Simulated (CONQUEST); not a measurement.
# Run report: W, converge calculation

System: W (2 atoms in the cell).
Method: Kohn-Sham DFT of a periodic cell, LDA, PseudoDojo NC LDA, no spin polarisation (CONQUEST 1.3).

The structure derives from an entry of the Crystallography Open Database. It belongs to a series of runs on one base structure; here: multisite_range = 8.

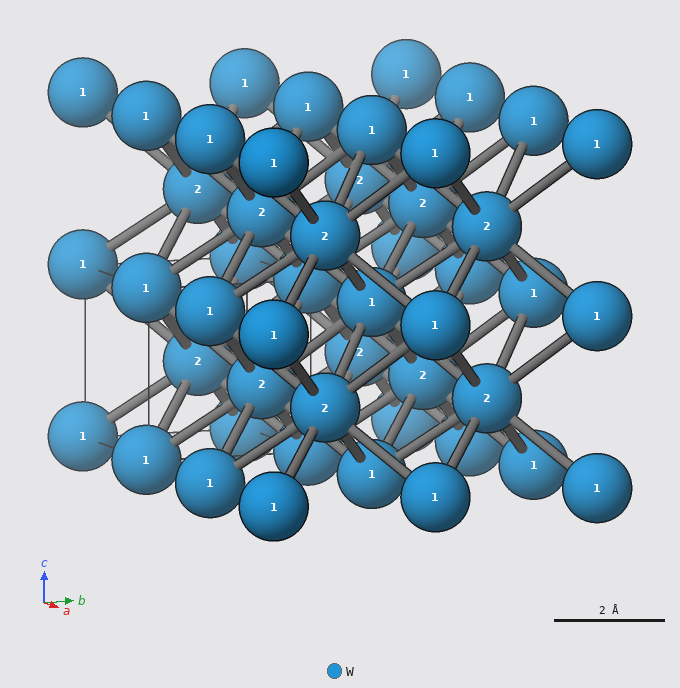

Fig. 1: The structure (ball-and-stick view of the cell of the calculation, repeated 3 × 2 × 2, seen slightly off an axis; atoms are numbered from 1 in the order of the input). Near neighbours in the crystal (not all of them lie inside the picture): W has 8 W at 2.64 to 2.84 Å.

### Input
```
IO.Title W
IO.Coordinates coords.dat
IO.FractionalAtomicCoords T
IO.Iprint 2
IO.Iprint_init 1
General.NumberOfSpecies 1
General.PseudopotentialType hamann
AtomMove.TypeOfRun static
AtomMove.FullStress T
Grid.GridCutoff 120
DM.SolutionMethod diagon
Diag.MPMesh T
Diag.GammaCentred T
Diag.MPMeshX 5
Diag.MPMeshY 5
Diag.MPMeshZ 5
Diag.kT 0.00183747
minE.SCTolerance 1e-6
Basis.MultisiteSF T
Multisite.LFD T
Multisite.Smear T
SC.MaxIters 100
IO.AtomChargeOutput T
%block ChemicalSpeciesLabel
1 183.850 W
%endblock
%block W
Atom.NumberOfSupports 10
Atom.MultisiteRange 8
Atom.LFDRange 8
%endblock
```

Run as:
```bash
OMP_NUM_THREADS=1 Conquest
```

### What the program printed
```
Simulation cell dimensions:     5.9804 a0 x     5.9804 a0 x     5.9804 a0

      Atomic coordinates (a0)
         Atom         X         Y         Z  Species
            1    0.0974    5.8530    0.0592        1
            2    3.0127    2.9823    2.9172        1

         Monkhorst-Pack mesh:   5 x   5 x   5 gamma-centred
        This calculation includes non-local pseudopotentials,
         with a maximum core radius of      7.87260436

    Job title: W
    Job to be run: static calculation

    Ground state search:
      Support functions represented with PAO basis
      Multi-site SFs used with local filter diagonalisation
      Non-spin-polarised electrons
      Solving for the K matrix using diagonalisation
      Using Fermi-Dirac smearing

    Integration grid size:     32 x   32 x   32

    Integration grid spacing:  0.187 a0 x 0.187 a0 x 0.187 a0

    Number of species:  1
    --------------------------------------------------------
    |   #  mass (au)  Charge (e)  SF Rad (a0)  NSF  Label  |
    --------------------------------------------------------
    |   1    183.850      14.000       15.873   10  W      |
    --------------------------------------------------------

          PAOs are contracted to multi-site support functions
          SCF tolerance:                 0.00000100
          SCF iterations:               100

    LibXC version:  6. 2. 2
    Using the LDA functional Slater exchange
    Using the LDA functional Perdew & Wang

           radial cut-off to be used is taken to be max PAO cut-off radius for this species:    7.872604

           greatest ang. mom. for making density from PAOs:  2
    Minimum blocs/proc is      512. Maximum blocs/proc is      512
    set_atom_dens: In set_atomic_density, electrons :      28.000000000000
 matrix_size & matrix_size_padH =           20          20
    Init_SFcoeff: Time for making initial multi-site SF coeffficients:          54.17253900 ms

    Screened ion int: energy:    -106.055987016093 Ha

    new_SC_potl: Starting.  Tolerance:  0.10000E-05

    PulayMixSC: Starting Pulay mixing, A_up =  0.500 A_dn =  0.500
    PulayMixSC: Spin non-polarised calculation.
    Init_SFcoeff: Time for making initial multi-site SF coeffficients:          53.90651900 ms
          Harris-Foulkes Energy            :      -151.830183098103134 Ha
          GroundState Energy (E-(1/2)TS)   :      -151.830280511535619 Ha
          Free Energy (E-TS)               :      -151.830377924968076 Ha
          DFT Total Energy                 :      -151.808548414796093 Ha
          Total number of electrons        :        27.999999999999876
    PulayMixSC: Pulay iteration     1 residual:              0.32951E-02
    Init_SFcoeff: Time for making initial multi-site SF coeffficients:          54.09335900 ms
          Harris-Foulkes Energy            :      -151.815813501291387 Ha
          GroundState Energy (E-(1/2)TS)   :      -151.815930550605003 Ha
          Free Energy (E-TS)               :      -151.816047599918647 Ha
          DFT Total Energy                 :      -151.814471442188136 Ha
          Total number of electrons        :        28.000014852753360
    PulayMixSC: Pulay iteration     2 residual:              0.12786E-02
    Init_SFcoeff: Time for making initial multi-site SF coeffficients:          54.21994900 ms
          Harris-Foulkes Energy            :      -151.814457980758874 Ha
          GroundState Energy (E-(1/2)TS)   :      -151.814584001474714 Ha
          Free Energy (E-TS)               :      -151.814710022190525 Ha
          DFT Total Energy                 :      -151.814413894285536 Ha
          Total number of electrons        :        28.000027087937845
    PulayMixSC: Pulay iteration     3 residual:              0.30918E-03
    Init_SFcoeff: Time for making initial multi-site SF coeffficients:          54.58549800 ms
          Harris-Foulkes Energy            :      -151.814467754930348 Ha
          GroundState Energy (E-(1/2)TS)   :      -151.814594872973032 Ha
          Free Energy (E-TS)               :      -151.814721991015745 Ha
          DFT Total Energy                 :      -151.814465739573393 Ha
          Total number of electrons        :        28.000031157182558
    PulayMixSC: Pulay iteration     4 residual:              0.18863E-04
    Init_SFcoeff: Time for making initial multi-site SF coeffficients:          55.82553800 ms
          Harris-Foulkes Energy            :      -151.814467416090650 Ha
          GroundState Energy (E-(1/2)TS)   :      -151.814594438052978 Ha
          Free Energy (E-TS)               :      -151.814721460015306 Ha
          DFT Total Energy                 :      -151.814463320594825 Ha
          Total number of electrons        :        28.000031462085182
    PulayMixSC: Pulay iteration     5 residual:              0.23999E-04
    Init_SFcoeff: Time for making initial multi-site SF coeffficients:          54.09172700 ms
          Harris-Foulkes Energy            :      -151.814466959286364 Ha
          GroundState Energy (E-(1/2)TS)   :      -151.814593898419616 Ha
          Free Energy (E-TS)               :      -151.814720837552841 Ha
          DFT Total Energy                 :      -151.814466954931220 Ha
          Total number of electrons        :        28.000031310975999
    PulayMixSC: Pulay iteration     6 residual:              0.18475E-05
    Init_SFcoeff: Time for making initial multi-site SF coeffficients:          54.36848200 ms
          Harris-Foulkes Energy            :      -151.814466738845738 Ha
          GroundState Energy (E-(1/2)TS)   :      -151.814593669351581 Ha
          Free Energy (E-TS)               :      -151.814720599857424 Ha
          DFT Total Energy                 :      -151.814466738770250 Ha
          Total number of electrons        :        28.000031376258505
    PulayMixSC: Pulay iteration     7 residual:              0.30822E-06
    PulayMixSC: Reached SCF tolerance of  0.30822E-06 after      7 iterations
      | Number of electrons      =        28.000031
      |* band energy as 2Tr[K.H] =       -36.526906726796810 Ha
      |  screened ion-ion energy =      -106.055987016093340 Ha
      |  Ha correction           =         0.827672096748960 Ha
      |  XC correction           =       -10.059245219225311 Ha
      | GS Energy as E-(1/2)TS   =      -151.814593669351581 Ha
      | Free Energy as E-TS      =      -151.814720599857424 Ha
      |* Harris-Foulkes energy   =      -151.814466738845738 Ha
      |* DFT total energy        =      -151.814466738770250 Ha
      |  estimated accuracy      =        -0.000000000075488 Ha

    force: Forces on atoms (Ha/a0)
    force:  Atom   X              Y              Z
    force:     1  -0.0064306796   0.0113060384  -0.0124043603
    force:     2   0.0064964613  -0.0112224053   0.0123160226

    force: Maximum force :        0.01240436(Ha/a0) on atom         1 in z direction
    force: Force Residual:        0.01792874 Ha/a0
    force: Total stress:          1.74778482     0.79112479    -0.76144885 GPa
                             0.79918754     2.42558383     1.03156563
                            -0.77269838     1.03480820     2.65083670
    force: Average pressure:     -2.27473512 GPa

    force: Finished force
    get_E_and_F: Change in energy during last step of electronic optimisation:  0.22044E-06

    BIBLIOGRAPHY: Please consider citing the following references in the conquest.bib file

    CONQUEST:         Bowler2002pt, Miyazaki2004, Nakata2020
    Basis:            Bowler2019, Nakata2014, Nakata2015
    DM:               Bowler:2006xr
    Pseudopotentials: Hamann2013, Bowler2019
    XC references from LibXC:
      P. A. M. Dirac.,  Math. Proc. Cambridge Philos. Soc. 26, 376 (1930)
```

### File coords.dat
```
    5.9803973693     0.0000000000     0.0000000000
    0.0000000000     5.9803973693     0.0000000000
    0.0000000000     0.0000000000     5.9803973693
2
  0.0162900000  -0.0213050000   0.0099040000 1 T T T
  0.5037640000   0.4986860000   0.4877990000 1 T T T
```

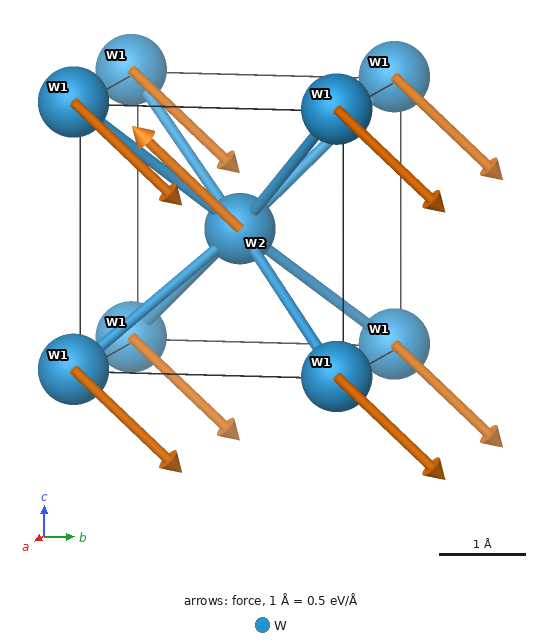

Fig. 2: Forces on the atoms as orange arrows (ball-and-stick view of the cell of the calculation, seen slightly off an axis; atoms are numbered from 1 in the order of the input). The largest act on W1, W2 (0.92 eV/Å). The geometry is not a stationary point of this energy.

### Key numbers

- outcome: converged
- space group (tolerance 0.01 Å): C2/m (12)
- electrons treated: 28
- free energy: −4131.0890 eV
- Fermi energy of the self-consistent step: −6.730 eV
- gap on the k-point mesh: none (metallic)
- pressure: −2.27 GPa
- largest force (length of the vector): 0.924 eV/Å
- hardware: 1 thread of AMD EPYC (Zen 5), 24 GiB of memory available, shared host
- wall time: 37 s
- peak memory: 0.61 GiB

### Notes

Spin–orbit coupling is left out, which matters for W.
